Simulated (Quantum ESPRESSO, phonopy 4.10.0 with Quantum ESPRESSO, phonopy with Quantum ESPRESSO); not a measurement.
# KBr: heat capacity C_V against temperature, fitted and tested on a withheld row

System: KBr, 1 K and 1 Br in the cell, space group Pm-3m. Cell as run: a = 3.833, b = 3.833, c = 3.833 Å, angles 90.0, 90.0, 90.0°, 2 atoms.

Method: DFT LDA, scalar-relativistic, plane waves, JTH PAW pseudopotentials (phonopy 4.10.0 with Quantum ESPRESSO 7.5). Settings shared by all rows: cutoff 40 Ry, 3×3×3 k-mesh, fixed occupations, 2×2×2 supercell, displacement 0.03 Å, n displaced cells 2, LO-TO term on. These are harmonic frequencies at zero temperature: anharmonic shifts and linewidths and thermal expansion are left out. The q mesh stands for a supercell only 7.7 Å across, so branches between the solved wavevectors are rough. The structure comes from a database and need not be the phase that is stable at ambient conditions.

Harmonic thermodynamic functions per atom, summed over the density of states scaled to three modes an atom; melting is ignored.

The table, with one value held back:

```
temperature (K)  heat capacity C_V (J/mol-atom/K)
              0                              0.00
             50                             14.29
            100                             21.31
            200                                 ?
            300                             24.49
            400                             24.69
            500                             24.78
            600                             24.83
            700                             24.86
            800                             24.88
            900                             24.89
           1000                             24.90
```

Fit the rows given and predict the heat capacity C_V at temperature = 200 K.

**Law.** At high temperature the harmonic heat capacity approaches 3R as C_V = 3R (1 − Θ²/20T² + b/T⁴), a parabola in 1/T², with Θ the second-moment Debye temperature. Only rows above 0.85 × 3R are used. In symbols, C_V = c0 + c1 w + c2 w², w = 10⁴/T², with heat capacity C_V in J/mol-atom/K.

**Fit.** Least squares on 9 rows gives c0 = 24.943, c1 = -4.1144 and c2 = 0.48141.

```
temperature (K)         w  computed     fit  computed − fit
            100         1     21.31  21.310           0.000
            300   0.11111     24.49  24.492          -0.002
            400    0.0625     24.69  24.688           0.002
            500      0.04     24.78  24.779           0.001
            600  0.027778     24.83  24.829           0.001
            700  0.020408     24.86  24.859           0.001
            800  0.015625     24.88  24.879           0.001
            900  0.012346     24.89  24.892          -0.002
           1000      0.01     24.90  24.902          -0.002
```

The intercept, 24.94, stands against 3R = 24.94 J/(mol K). From the linear term, Θ = √(−20 × 10⁴ c1 / c0) = 182 K.

**Prediction.** At temperature = 200 K, w = 0.25, so the law predicts 23.944 J/mol-atom/K. The computed value is 23.95 J/mol-atom/K, within one unit of its last digit of the prediction. The row lies between fitted rows, so this is an interpolation. The miss is of the size of the rounding of the printed values.

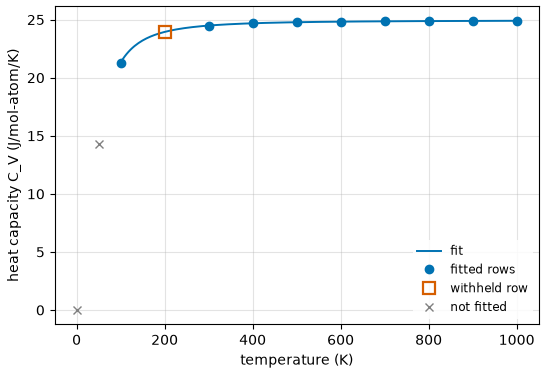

The rows, the fitted law and the withheld row.

[Host names and launcher messages were left out of these logs when they were recorded.]

[Logs are printed without paths, hosts, clocks, repeated set-up lines and the standing remarks that a program may print on its own settings, such as how far it seeks lower states.]

[Hosts, paths, dates, database ids (printed as entryN), source tags and the programs' standing remarks are cut or masked in the printed files.]
